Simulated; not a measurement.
## Single-point calculation, with input and output: SrTiO3

The run: single-point calculation of SrTiO3 (5 atoms in the cell). Method and program: DFT PBE, scalar-relativistic, plane waves, PAW, no spin polarisation.

The structure derives from an entry of the Crystallography Open Database. It belongs to a series of runs on one base structure; here: band edges of the strained film's bulk. Figures and captions count atoms from 1; the log counts them from 0 in places.

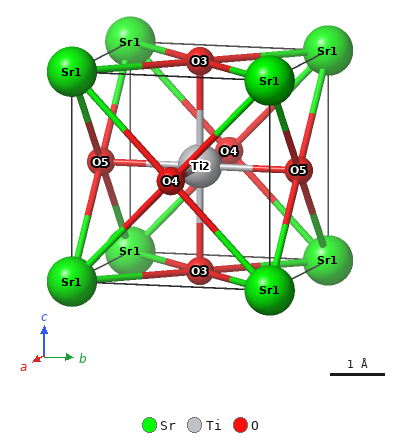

Figure 1. The input geometry (ball-and-stick view of the cell of the calculation, seen slightly off an axis; atoms are numbered from 1 in the order of the input).

Results in brief:

```json
{"quantity": "outcome", "value": "converged"}
{"quantity": "space group (tolerance 0.01 Å)", "value": "P4/mmm (123)"}
{"quantity": "electrons treated", "value": "40"}
{"quantity": "free energy", "value": "−7754.4442 eV"}
{"quantity": "Fermi energy", "value": "10.895 eV"}
{"quantity": "gap on the k-point mesh", "value": "1.93 eV"}
{"quantity": "gap on the band path", "value": "1.83 eV"}
{"quantity": "pressure", "value": "4.46 GPa"}
{"quantity": "largest force (length of the vector)", "value": "under 0.001 eV/Å"}
{"quantity": "hardware", "value": "4 threads of AMD EPYC (Zen 3), 32 GiB of memory available, shared host"}
{"quantity": "wall time", "value": "5 s (CPU time 17 s)"}
{"quantity": "peak memory", "value": "0.43 GiB"}
```

Input file:
```yaml
crystal:
  lattice:
    - [3.8677061084, 0.0, 0.0]
    - [0.0, 3.8677061084, 0.0]
    - [0.0, 0.0, 3.9829369614]
  atoms:
    - { symbol: Sr, position: [0.0, 0.0, 0.0] }
    - { symbol: Ti, position: [0.5, 0.5, 0.5] }
    - { symbol: O, position: [0.5, 0.5, 0.0] }
    - { symbol: O, position: [0.0, 0.5, 0.5] }
    - { symbol: O, position: [0.5, 0.0, 0.5] }
basis:
  ecutwfc: 420
kpoints:
  mp_grid: { grid: [7, 7, 7] }
  band_path: { path: [VBM, CBM], npoints: 2 }
hamiltonian:
  xc: pbe
scf:
  occupations: { method: gaussian, width: 0.02 }
output:
  forces: true
  stress: true
  eigenvalues: true
```

Run as:
```bash
dft run input.yaml --threads 4 --pin off --max-ram 10240MiB --backend cpu --events-out ev --progress --plain --runs-dir out
```

The program's output:
```
Engine: dft, x86_64-unknown-linux-gnu
Pseudopotentials: kind: paw
Pseudopotential: Sr, paw, valence charge 10, recommended cutoff 420 eV (normal), Sr.paw
Pseudopotential: Ti, paw, valence charge 12, recommended cutoff 420 eV (normal), Ti.paw
Pseudopotential: O, paw, valence charge 6, recommended cutoff 420 eV (normal), O.paw
Functional definition: PBE
  parameter kappa = 0.804
  parameter beta = 0.06672455060314922
  exchange = pbe_x(kappa = kappa, mu = beta*pi^2/3)
  correlation = pbe_c(beta = beta)
Crystal: 5 atoms, lattice volume = 59.581 Å³
Basis set: ecut = 420 eV, 1181 PW (Γ), exchange–correlation on 54×54×54 points (8 copies of the dense FFT grid, shifted against one another)
Bands: 25, of which v1, the nominal top of the filled ones, is band 20 counted from 1 (19 counted from 0)
Symmetry: 16 space group operations
Space group: P4/mmm (ITA 123), of the structure as read, at distance tolerance 3.9e-5 Å
k-points: 40 of 343
Non-local potential: Sr, projectors of the file, l = 0: 3, l = 1: 2, l = 2: 2
Non-local potential: Ti, projectors of the file, l = 0: 3, l = 1: 2, l = 2: 3, l = 3: 1
Non-local potential: O, projectors of the file, l = 0: 2, l = 1: 2, l = 2: 1
PAW form: soft (Blöchl's): semilocal exchange-correlation on the pseudo side does not see the compensation charge
PAW one-centre angular grid: Sr, 110 points (default); XC on 64 Gauss nodes
PAW one-centre angular grid: Ti, 590 points (default); XC on 64 Gauss nodes
PAW one-centre angular grid: O, 110 points (default); XC on 64 Gauss nodes
Initial density: superposition of atomic densities (neutral atoms: chi_scale 0, normalization atom), corrected by the library's trained network
Initial wavefunctions: pseudopotential atomic-orbital guess
Functional: x = pbe(κ = 0.804, μ = 0.2195149727645171), c = pbe(β = 0.06672455060314922)
SCF iter   1: F=—  HF=-7754.442300 eV  |F-HF|=—  |Δ(HF+E_count)|=         —  Δρ=1.94e-3  dr2=1.21e-3  ethr=1.77e-3  ⟨swp⟩=7.6  Hψ=5291  notcnv=0
preconditioner: auto → Resta (q_TF=auto, 2.553 Å⁻¹)  ε∞=5.6  [insulator: Δε(μ)=1.911 eV  Ē_g=12.253 eV  σ=0.020 eV  W_gap=1.00  n_scr=18 (ndim 8)  ℏωp=26.3 eV  f_vac=0.000  D(μ)=0.00/eV (n_scr^D=0)  ε∞_Penn≈5.6]
SCF iter   2: F=—  HF=-7754.444722 eV  |F-HF|=—  |Δ(HF+E_count)|=   2.42e-3  Δρ=9.24e-4  dr2=1.99e-4  ethr=3.03e-6  ⟨swp⟩=3.4  Hψ=2364  notcnv=0  defer=22
SCF iter   3: F=—  HF=-7754.444846 eV  |F-HF|=—  |Δ(HF+E_count)|=   1.25e-4  Δρ=2.13e-4  dr2=1.66e-5  ethr=4.96e-7  ⟨swp⟩=2.5  Hψ=1418  notcnv=0  defer=22
SCF iter   4: F=—  HF=-7754.444233 eV  |F-HF|=—  |Δ(HF+E_count)|=   6.13e-4  Δρ=6.00e-5  dr2=2.59e-6  ethr=4.15e-8  ⟨swp⟩=2.0  Hψ=1745  notcnv=0  defer=22
SCF iter   5: F=—  HF=-7754.444233 eV  |F-HF|=—  |Δ(HF+E_count)|=   1.56e-7  Δρ=2.24e-5  dr2=4.56e-7  ethr=6.48e-9  ⟨swp⟩=1.9  Hψ=1015  notcnv=0  defer=22
SCF iter   6: F=-7754.444233 eV  HF=-7754.444233 eV  |F-HF|=1.96e-8  |Δ(HF+E_count)|=   5.56e-8  Δρ=4.94e-6  dr2=3.17e-8  ethr=2.50e-10  ⟨swp⟩=9.0  Hψ=4606  notcnv=0
SCF 1 converged in 6 iterations: F = -7754.444233 eV  dr2 = 3.17e-8
  greatest PAW one-centre occupation: 0.999 electrons in one spin orbital (limit 2), on the Ti atom at site 1 (counted from 0), in its partial waves of l = 0
NSCF: frozen V_eff on 40 k-points
NSCF: frozen V_eff on 40 k-points
NSCF: frozen V_eff on 40 k-points
NSCF: frozen V_eff on 40 k-points
NSCF: frozen V_eff on 36 k-points
NSCF: frozen V_eff on 10 k-points
NSCF: frozen V_eff on 10 k-points
NSCF: frozen V_eff on 10 k-points
NSCF: frozen V_eff on 10 k-points
NSCF: frozen V_eff on 5 k-points
NSCF: frozen V_eff on 3 k-points
SCF converged after 6 iterations
Free energy (F): -7754.444233 eV
Harris-Foulkes:  -7754.444233 eV  (|F-HF|=1.96e-8)
Internal energy: -7754.444233 eV  (E = F + TS)
E sigma→0 (E₀):  -7754.444233 eV
Fermi energy:    10.894687 eV
--- Per-component energies (eV) ---
  E_band       = -205.087155
  E_kinetic    = 1048.594460
  E_local      = -2386.058610  (includes V_loc(G=0)·N_el)
  E_nonlocal   = 348.053903
  E_hartree    = 835.610773
  E_xc         = -496.680079
  E_vxc        = -572.537355  (∫ρ·V_xc dr)
  E_paw        = -4213.771809  (= ΣΔE_a)
  E_vpaw       = -314.365411  (= ΣTr[D̂ρ^β])
  E_aug_tail   = 0.007540  (compensation charges beyond the density's cutoff)
  E_ewald      = -2890.200412
  E_smearing   = -0.000000  (= −TS)
  E_closure    = -0.000000  (closes the sum)
  Σ components = -7754.444233   (vs F -7754.444233, Δ=0.00e0)
--- Forces (eV/Å), atoms counted from 1 ---
  atom   1  Sr     0.00000000    -0.00000000    -0.00000000
  atom   2  Ti     0.00000000    -0.00000000    -0.00000000
  atom   3  O     -0.00000000    -0.00000000    -0.00000000
  atom   4  O      0.00000000     0.00000000     0.00000000
  atom   5  O      0.00000000    -0.00000000    -0.00000000
  max |Σ_I F_I| component: 5.18e-29 eV/Å
--- Stress (GPa, compression-positive) ---
        6.710065       0.000000       0.000000
        0.000000       6.710065       0.000000
        0.000000       0.000000      -0.046253
  P = ⅓ Tr σ = 4.4580 GPa (44.580 kbar)
--- Band table (eV; the first three rows and the last of 40) ---
  k-point 0: bands = ["-46.4049", "-22.7280", "-22.6769", "-22.6769", "-22.6516", "-7.4443", "-6.5143", "-6.3737", "-4.7505", "-4.7095", "-4.7095", "7.0773", "7.2226", "7.2226", "8.7478", "8.8524", "8.8524", "9.6239", "9.6498", "9.6498", "11.8581", "11.8581", "11.9064", "14.2005", "14.4513"]
  k-point 1: bands = ["-46.4047", "-22.7520", "-22.6765", "-22.6765", "-22.6342", "-7.4760", "-6.5083", "-6.3614", "-4.7022", "-4.7022", "-4.6216", "6.8660", "7.2086", "7.2086", "8.5927", "8.6293", "8.6293", "9.0382", "9.5377", "9.5377", "11.9322", "12.2577", "12.2577", "14.4582", "14.7896"]
  k-point 2: bands = ["-46.4043", "-22.7917", "-22.6755", "-22.6755", "-22.6092", "-7.5836", "-6.4946", "-6.2479", "-4.6857", "-4.6857", "-4.3725", "6.3741", "7.1816", "7.1816", "8.0866", "8.1913", "8.1913", "8.2799", "9.3893", "9.3893", "11.9917", "13.0062", "13.0062", "14.4663", "15.7471"]
  k-point 39: bands = ["-46.4012", "-22.7477", "-22.7468", "-22.6984", "-22.6672", "-6.2818", "-6.1520", "-6.1134", "-4.9499", "-4.9149", "-4.8150", "5.4736", "5.7828", "6.0696", "6.1099", "6.3244", "6.3856", "9.8012", "9.8477", "9.9310", "14.3220", "14.3353", "14.4683", "17.1194", "17.1314"]
```
